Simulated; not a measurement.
Run report: InSe, single-point calculation

The run: single-point calculation of InSe (C2/m, 4 atoms in the cell). Method and program: DFT, r2SCAN, plane waves, PAW, no spin polarisation.

The structure derives from an entry of the Crystallography Open Database. Figures and captions count atoms from 1; the log counts them from 0 in places.

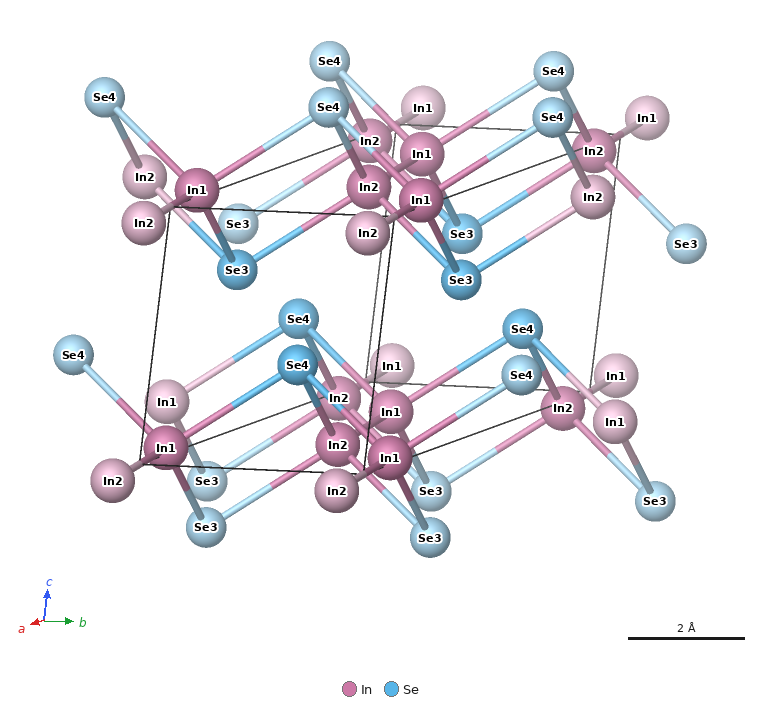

The structure as given in the input (ball-and-stick view of the cell 2 times as large as that of the calculation, set on its symmetry axes, seen slightly off an axis; neighbours outside the cell are drawn fainter; atoms are numbered from 1 in the order of the input).

**The input**
```yaml
crystal:
  lattice:
    - [5.9037480911, -2.0550695103, -0.0093517252]
    - [5.9037480911, 2.0550695103, -0.0093517252]
    - [-1.6160767368, 0.0, 4.2998206387]
  atoms:
    - { symbol: In, position: [0.8860068456, 0.8860068456, 0.0272833473] }
    - { symbol: In, position: [0.1139931544, 0.1139931544, 0.9727166527] }
    - { symbol: Se, position: [0.6555246897, 0.6555246897, 0.6446571331] }
    - { symbol: Se, position: [0.3444753103, 0.3444753103, 0.3553428669] }
basis:
  ecutwfc: 500
  ecutrho_ratio: 4
kpoints:
  mp_grid: { grid: [10, 10, 8], shift: [0.5, 0.5, 0.5] }
hamiltonian:
  xc: r2scan
scf:
  occupations: { method: cold, width: 0.1 }
output:
  forces: true
  stress: true
  write_density: true
  write_potential: true
  elf: true
  volumetric_format: npy
```

Command:
```bash
dft run input.yaml --threads 4 --pin off --max-ram 9216MiB --backend cpu --events-out ev --progress --plain --runs-dir out
```

**What the program printed**
```
Engine: dft, aarch64-unknown-linux-gnu
Pseudopotentials: kind: paw
Pseudopotential: In, paw, valence charge 13, recommended cutoff 500 eV (meta_gga), In.paw
Pseudopotential: Se, paw, valence charge 16, recommended cutoff 500 eV (meta_gga), Se.paw
Functional definition: r2SCAN
  parameter k0 = 0.174
  parameter k1 = 0.065
  parameter a1 = 4.9479
  exchange = r2scan_x(k0 = k0, k1 = k1, a1 = a1)
  correlation = r2scan_c
Crystal: 4 atoms, lattice volume = 104.274 Å³
Basis set: ecut = 500 eV, 2677 PW (Γ), exchange–correlation on 192×192×144 points (64 copies of the dense FFT grid, shifted against one another)
Bands: 35, of which v1, the nominal top of the filled ones, is band 29 counted from 1 (28 counted from 0)
Symmetry: 4 space group operations
Space group: C2/m (ITA 12), of the structure as read, at distance tolerance 4.7e-5 Å
k-points: 220 of 800
Non-local potential: In, projectors of the file, l = 0: 2, l = 1: 2, l = 2: 2, l = 3: 2
Non-local potential: Se, projectors of the file, l = 0: 2, l = 1: 2, l = 2: 3, l = 3: 1
PAW form: soft (Blöchl's): semilocal exchange-correlation on the pseudo side does not see the compensation charge
PAW frozen core: In, regenerated for the run's functional (the file was generated under x = pbe(κ = 0.804, μ = 0.2195149727645171), c = pbe(β = 0.06672455060314922))
PAW frozen core: Se, regenerated for the run's functional (the file was generated under x = pbe(κ = 0.804, μ = 0.2195149727645171), c = pbe(β = 0.06672455060314922))
PAW one-centre angular grid: In, 590 points (default); XC on 289 of its mesh's 2783 points in the sphere
PAW one-centre angular grid: Se, 590 points (default); XC on 160 Gauss nodes
Initial density: superposition of atomic densities (neutral atoms: chi_scale 0, normalization atom), corrected by the library's trained network
Initial wavefunctions: pseudopotential atomic-orbital guess
Functional: x = r2scan, c = r2scan; τ floored in thin density (d = 2e-4 eV/Å³)
SCF iter   1: F=—  HF=-22182.435334 eV  |F-HF|=—  |Δ(HF+E_count)|=         —  Δρ=7.03e-3  dr2=4.15e-2  dr2_τ=1.39e-2  ethr=1.77e-3  ⟨swp⟩=6.9  Hψ=32662  notcnv=0
preconditioner: auto → Resta (q_TF=auto, 2.474 Å⁻¹)  ε∞=3.3  [insulator: Δε(μ)=1.265 eV  Ē_g=14.844 eV  σ=0.100 eV  W_gap=1.00  n_scr=32 (ndim 8)  ℏωp=22.4 eV  f_vac=0.012  D(μ)=-0.00/eV (n_scr^D=0)  ε∞_Penn≈3.3]
SCF iter   2: F=—  HF=-22182.451148 eV  |F-HF|=—  |Δ(HF+E_count)|=   1.58e-2  S|Δr|=    0.00e0  Δρ=3.01e-3  dr2=8.44e-3  dr2_τ=3.27e-4  ethr=7.16e-5  ⟨swp⟩=2.0  Hψ=14580  notcnv=0  defer=371
SCF iter   3: F=—  HF=-22182.451541 eV  |F-HF|=—  |Δ(HF+E_count)|=   3.93e-4  S|Δr|=    0.00e0  Δρ=8.74e-4  dr2=7.35e-4  dr2_τ=1.65e-5  ethr=1.45e-5  ⟨swp⟩=3.0  Hψ=11571  notcnv=0  defer=371
SCF iter   4: F=—  HF=-22182.451712 eV  |F-HF|=—  |Δ(HF+E_count)|=   1.71e-4  S|Δr|=    0.00e0  Δρ=2.30e-4  dr2=4.36e-5  dr2_τ=1.92e-6  ethr=1.27e-6  ⟨swp⟩=3.0  Hψ=13704  notcnv=0  defer=371
SCF iter   5: F=—  HF=-22182.451732 eV  |F-HF|=—  |Δ(HF+E_count)|=   2.05e-5  S|Δr|=    0.00e0  Δρ=6.97e-5  dr2=5.01e-6  dr2_τ=2.05e-7  ethr=7.52e-8  ⟨swp⟩=2.0  Hψ=13704  notcnv=0  defer=371
SCF iter   6: F=—  HF=-22182.451735 eV  |F-HF|=—  |Δ(HF+E_count)|=   2.56e-6  S|Δr|=    0.00e0  Δρ=1.47e-5  dr2=2.60e-7  dr2_τ=7.46e-9  ethr=8.64e-9  ⟨swp⟩=2.0  Hψ=11296  notcnv=0  defer=371
SCF iter   7: F=-22182.451735 eV  HF=-22182.451735 eV  |F-HF|=3.82e-9  |Δ(HF+E_count)|=   2.34e-7  S|Δr|=    0.00e0  Δρ=3.63e-6  dr2=1.43e-8  dr2_τ=1.43e-9  ethr=1.72e-10  ⟨swp⟩=13.0  Hψ=54705  notcnv=0
SCF 1 converged in 7 iterations: F = -22182.451735 eV  dr2 = 1.43e-8
  greatest PAW one-centre occupation: 1.000 electrons in one spin orbital (limit 2), on the Se atom at site 3 (counted from 0), in its partial waves of l = 2
SCF converged after 7 iterations
Stability not checked: this state was not tested for a lower state beside it, because cold or Methfessel-Paxton smearing, or corrected tetrahedra, fill the levels in a way that the test cannot read (fill_not_monotonic; see scf.lower_state_search)
Free energy (F): -22182.451735 eV
Harris-Foulkes:  -22182.451735 eV  (|F-HF|=3.82e-9)
Internal energy: -22182.451735 eV  (E = F + TS)
E sigma→0 (E₀):  -22182.451735 eV
Fermi energy:    8.971503 eV
Step filling:    the computed levels leave a gap of 1.2666 eV = 12.7 smearing widths at the electron count; against every level under it full and every level over it empty, smearing changes F+E_penalty+E_count by +1.28e-21 meV and its σ→0 estimate by -4.67e-19 meV
--- Per-component energies (eV) ---
  E_band       = -868.469171
  E_kinetic    = 723.666531
  E_local      = -7310.857608  (includes V_loc(G=0)·N_el)
  E_nonlocal   = -454.912631
  E_hartree    = 3392.659453
  E_xc         = -598.774660
  E_vxc        = -424.676119  (∫ρ·V_xc dr)
  E_paw        = -12219.005969  (= ΣΔE_a)
  E_vpaw       = -211.803143  (= ΣTr[D̂ρ^β])
  E_aug_tail   = -0.000396  (compensation charges beyond the density's cutoff)
  E_vtau       = 24.795730  (kinetic-family band-sum trace: ∫τ·v_τ [+ j·A + Jᵃ·Aᵃ] dr)
  E_ewald      = -5713.628006
  E_core_change = -1.598449  (= ΣΔE_core)
  E_smearing   = 0.000000  (= −TS)
  E_closure    = 0.000000  (closes the sum)
  Σ components = -22182.451735   (vs F -22182.451735, Δ=0.00e0)
--- Forces (eV/Å), atoms counted from 1 ---
  atom   1  In     0.01148086     0.00000000     0.00863832
  atom   2  In    -0.01148086     0.00000000    -0.00863832
  atom   3  Se     0.00180294     0.00000000    -0.00183934
  atom   4  Se    -0.00180294     0.00000000     0.00183934
  max |Σ_I F_I| component: 1.52e-18 eV/Å
--- Stress (GPa, compression-positive) ---
        1.258780       0.000000       0.114145
        0.000000       1.373965       0.000000
        0.114145       0.000000       1.555041
  P = ⅓ Tr σ = 1.3959 GPa (13.959 kbar)
--- Band table (eV; the first three rows and the last of 220) ---
  k-point 0: bands = ["-39.6494", "-39.6486", "-39.6470", "-39.6466", "-39.6274", "-39.6271", "-39.6211", "-39.6207", "-39.6122", "-39.6122", "-6.9252", "-6.8125", "-6.5891", "-6.5726", "-6.5343", "-6.5335", "-6.4910", "-6.3959", "-6.3868", "-6.2369", "-5.6962", "-3.7380", "3.3783", "4.0552", "4.8025", "5.7148", "5.8430", "6.6785", "6.8108", "11.0085", "11.7103", "12.9697", "13.5779", "13.8275", "14.6962"]
  k-point 1: bands = ["-39.6494", "-39.6486", "-39.6470", "-39.6466", "-39.6274", "-39.6271", "-39.6211", "-39.6207", "-39.6122", "-39.6122", "-6.9270", "-6.8121", "-6.5913", "-6.5698", "-6.5384", "-6.5322", "-6.4911", "-6.3953", "-6.3840", "-6.2406", "-5.5262", "-3.9065", "2.8472", "3.7793", "4.9265", "5.9164", "6.2735", "6.9256", "7.3841", "10.5048", "10.9883", "13.0171", "13.2379", "14.2249", "15.0557"]
  k-point 2: bands = ["-39.6494", "-39.6485", "-39.6470", "-39.6466", "-39.6273", "-39.6271", "-39.6211", "-39.6207", "-39.6122", "-39.6121", "-6.9277", "-6.8125", "-6.5946", "-6.5652", "-6.5448", "-6.5299", "-6.4904", "-6.3947", "-6.3820", "-6.2446", "-5.2352", "-4.1789", "2.3189", "3.3894", "5.4462", "6.0850", "6.8154", "7.0199", "7.7154", "10.2853", "10.3721", "12.4791", "13.0818", "14.9001", "15.0280"]
  k-point 219: bands = ["-39.6495", "-39.6484", "-39.6472", "-39.6464", "-39.6274", "-39.6271", "-39.6210", "-39.6208", "-39.6122", "-39.6121", "-6.9310", "-6.7090", "-6.6559", "-6.6451", "-6.5911", "-6.5222", "-6.4920", "-6.4466", "-6.3152", "-6.2235", "-5.0605", "-4.0890", "1.8424", "3.0225", "5.3419", "6.0191", "6.7435", "7.1326", "8.0116", "10.6849", "11.6289", "12.0473", "12.7779", "14.1849", "14.5984"]
```

**File rho_z.tsv**
```
# z_ang	rho[e/angstrom^3]
# format = dft-planar-average/11
# lattice	5.903748091	-2.055069510	-0.009351725
# lattice	5.903748091	2.055069510	-0.009351725
# lattice	-1.616076737	0.000000000	4.299820639
# sites	4
# site	49	10.417430464	0.000000000	0.100742115
# site	49	-0.226011019	0.000000000	4.180375074
# site	34	6.698289875	0.000000000	2.759649472
# site	34	3.493129570	0.000000000	1.521467716
0.000000	9.469592e-1
0.127597	9.093381e-1
0.255194	8.075148e-1
0.382791	6.692812e-1
0.510388	5.275670e-1
0.637985	4.081726e-1
0.765582	3.241543e-1
0.893179	2.810005e-1
1.020776	2.835120e-1
1.148373	3.414350e-1
1.275970	4.670987e-1
1.403567	6.470607e-1
1.531164	8.098803e-1
1.658761	8.561111e-1
1.786358	7.535856e-1
1.913955	5.743151e-1
2.041552	4.145070e-1
2.169149	3.193274e-1
2.296746	2.894849e-1
2.424343	3.193274e-1
2.551940	4.145070e-1
2.679537	5.743151e-1
2.807134	7.535856e-1
2.934730	8.561111e-1
3.062327	8.098803e-1
3.189924	6.470607e-1
3.317521	4.670987e-1
3.445118	3.414350e-1
3.572715	2.835120e-1
3.700312	2.810005e-1
3.827909	3.241543e-1
3.955506	4.081726e-1
4.083103	5.275670e-1
4.210700	6.692812e-1
4.338297	8.075148e-1
4.465894	9.093381e-1
```

**File v_z.tsv**
```
# z_ang	v_es[eV]	v_tot[eV]
# format = dft-planar-average/11
# xc	r2scan
# density_cutoff_ev	2000
# datasets	In=:simpson_from_first_knot:soft:shift=0	Se=:simpson_from_first_knot:soft:shift=0
# lattice	5.903748091	-2.055069510	-0.009351725
# lattice	5.903748091	2.055069510	-0.009351725
# lattice	-1.616076737	0.000000000	4.299820639
# sites	4
# site	49	10.417430464	0.000000000	0.100742115
# site	49	-0.226011019	0.000000000	4.180375074
# site	34	6.698289875	0.000000000	2.759649472
# site	34	3.493129570	0.000000000	1.521467716
0.000000	3.042319e-1	-1.198362e1
0.127597	4.564433e-1	-1.175308e1
0.255194	9.107971e-1	-1.111633e1
0.382791	1.650485e0	-1.006507e1
0.510388	2.614142e0	-8.667506e0
0.637985	3.653670e0	-7.138738e0
0.765582	4.645600e0	-5.653810e0
0.893179	5.574903e0	-4.334789e0
1.020776	6.426970e0	-3.166610e0
1.148373	7.157435e0	-2.199380e0
1.275970	7.712306e0	-1.519892e0
1.403567	8.103878e0	-1.090066e0
1.531164	8.375251e0	-8.600493e-1
1.658761	8.531747e0	-7.647444e-1
1.786358	8.572895e0	-7.798253e-1
1.913955	8.458206e0	-9.227735e-1
2.041552	8.162878e0	-1.237522e0
2.169149	7.827638e0	-1.611198e0
2.296746	7.680896e0	-1.774982e0
2.424343	7.827638e0	-1.611198e0
2.551940	8.162878e0	-1.237522e0
2.679537	8.458206e0	-9.227735e-1
2.807134	8.572895e0	-7.798253e-1
2.934730	8.531747e0	-7.647444e-1
3.062327	8.375251e0	-8.600493e-1
3.189924	8.103878e0	-1.090066e0
3.317521	7.712306e0	-1.519892e0
3.445118	7.157435e0	-2.199380e0
3.572715	6.426970e0	-3.166610e0
3.700312	5.574903e0	-4.334789e0
3.827909	4.645600e0	-5.653810e0
3.955506	3.653670e0	-7.138738e0
4.083103	2.614142e0	-8.667506e0
4.210700	1.650485e0	-1.006507e1
4.338297	9.107971e-1	-1.111633e1
4.465894	4.564433e-1	-1.175308e1
```

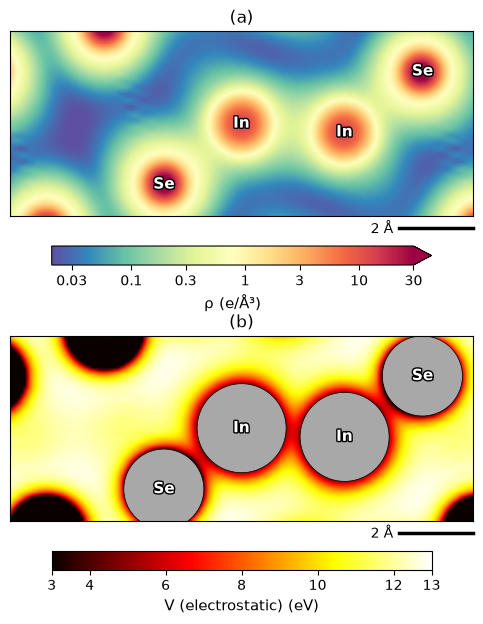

(a) valence electron density; (b) electrostatic potential (local pseudopotential plus Hartree) felt by an electron on the (010) plane of the conventional cell. Grey discs, where drawn, cover atomic cores. Atoms in the plane: In and Se. In–Se (2.67 Å): the density is about 0.4 e/Å³ at the midpoint. In–In (2.79 Å): ρ is about 0.35 e/Å³ halfway. Away from the nuclei the density in this plane falls to 0.02 e/Å³ at its lowest. Outside the cores the potential energy rises away from the atoms and is highest about 2.0 Å from the nearest atoms; outside the discs it spans about 9 eV, and its zero is arbitrary. The fields are those of the smooth PAW valence density.

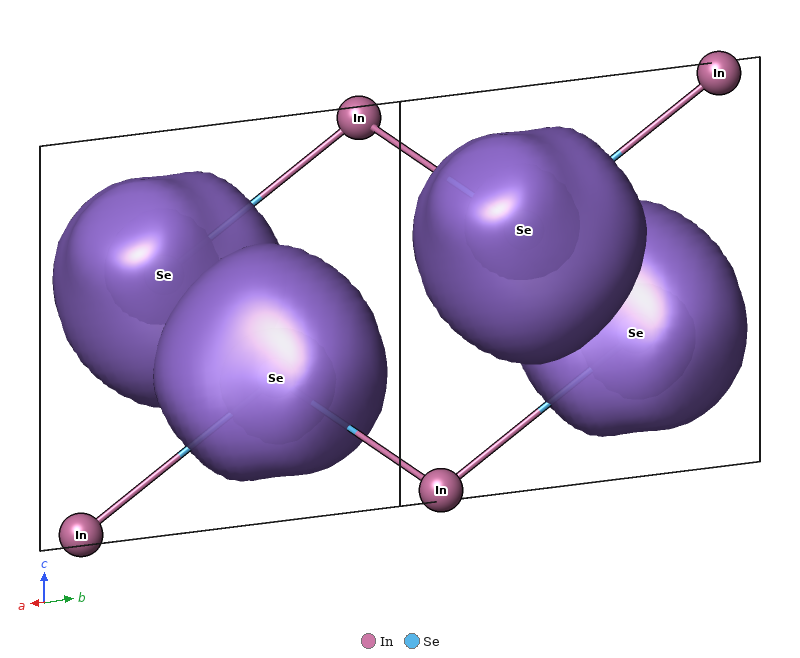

Isosurface of the ELF at 0.7 (purple), seen along [110]. Core shells and regions of very low density are left out. Sticks mark near contacts. The outline is the cell set on symmetry axes. Along the contacts the grid gives the following. In–Se (2.67 Å): the ELF is about 0.55 at the midpoint. In–In (2.79 Å): the ELF peaks at about 0.60 between the atoms.

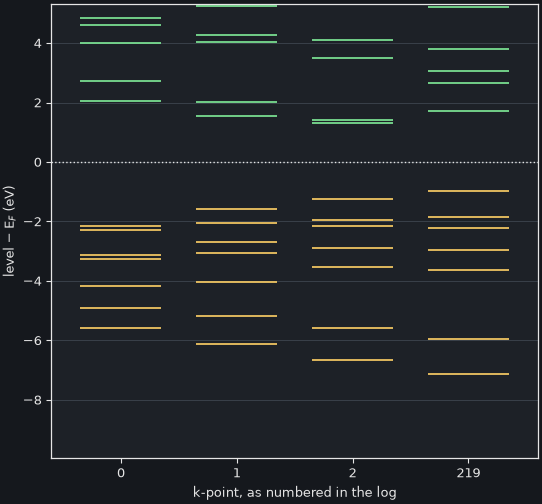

Kohn–Sham levels near the Fermi level (dotted) at the few k-points that the log prints; levels within 0.02 eV of each other stand side by side. Among these points the highest filled and lowest empty levels are 2.27 eV apart; the gap on the full mesh, 1.27 eV, has an edge at a point that isn't printed.

**Key numbers**

```csv
quantity,value
outcome,converged
space group (tolerance 0.01 Å),C2/m (12)
electrons treated,58
free energy,−22182.4517 eV
Fermi energy,8.972 eV
gap on the k-point mesh,1.27 eV
pressure,1.40 GPa
largest force (length of the vector),0.014 eV/Å
hardware,"4 threads of Arm Neoverse V1, 24 GiB of memory available, shared host"
wall time,31 s (CPU time 2 min)
peak memory,1.2 GiB
```

**Notes**

Settings chosen away from the usual ones: kpoints.mp_grid.shift = [0.5, 0.5, 0.5], scf.occupations.method = "cold", scf.occupations.width = 0.1.
